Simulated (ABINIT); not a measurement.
# Band structure of Cl₂

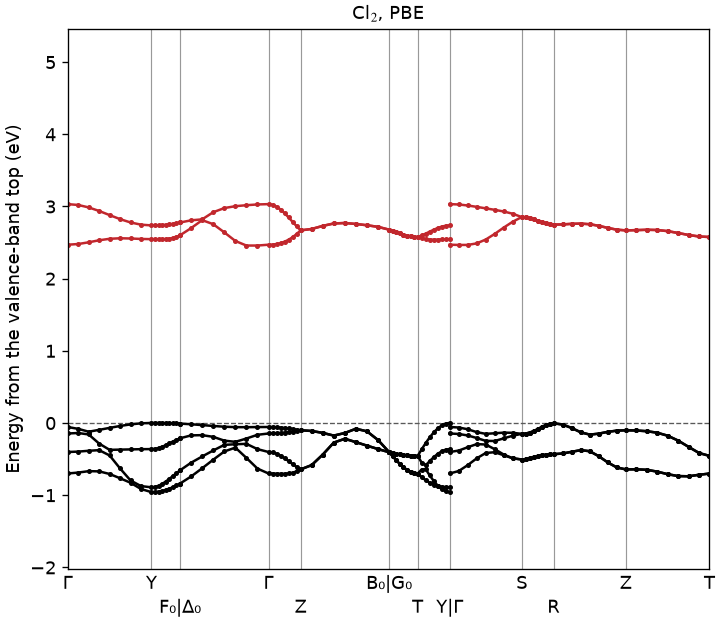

Cl₂ (space group Cmce, No. 64), a = 6.290 Å, b = 4.500 Å and c = 8.210 Å. The plot shows bands computed with PBE in ABINIT (a plane-wave cutoff of 680 eV). Dots are the computed points. Zero is the top of the valence band.

Along this path the valence-band top lies at Y and the conduction-band bottom between Γ and Δ₀ (about 25 % of the way from Γ). That makes an indirect gap of 2.46 eV. Vertical transitions start at 2.51 eV, between Γ and Δ₀ (about 12 % of the way from Γ). Another maximum, at R, lies only 5 meV lower. Another minimum, between Γ and S (about 12 % of the way from Γ), lies only 8 meV higher. The uppermost set of filled bands, four in number, spans 1.0 eV on these lines. PBE as a rule gives too small a gap, so the measured one is probably larger.

| point | highest filled (eV) | lowest empty (eV) | difference (eV) |
| --- | --- | --- | --- |
| Γ | −0.06 | 2.47 | 2.53 |
| Y | 0.00 | 2.55 | 2.55 |
| F₀ | −0.01 | 2.60 | 2.61 |
| Δ₀ | −0.01 | 2.60 | 2.61 |
| Z | −0.10 | 2.67 | 2.77 |
| B₀ | −0.40 | 2.68 | 3.08 |
| G₀ | −0.40 | 2.68 | 3.08 |
| T | −0.46 | 2.58 | 3.03 |
| S | −0.15 | 2.85 | 3.00 |

Wall times in the study that this comes from, which may hold more runs than are used here (ABINIT, PBE, Cl, 4 atoms, cutoff 25 Ha), all on 4 MPI ranks of Intel Xeon Platinum 8259CL at 2.50GHz (Skylake/Cascade Lake), shared host:

| run | k-mesh | wall time |
| --- | --- | --- |
| SCF | 6×6×4 | 80 s |
| bands | – | 87 s |

Each time is that of one step. Some steps read the files of earlier runs, which need not all be listed here.
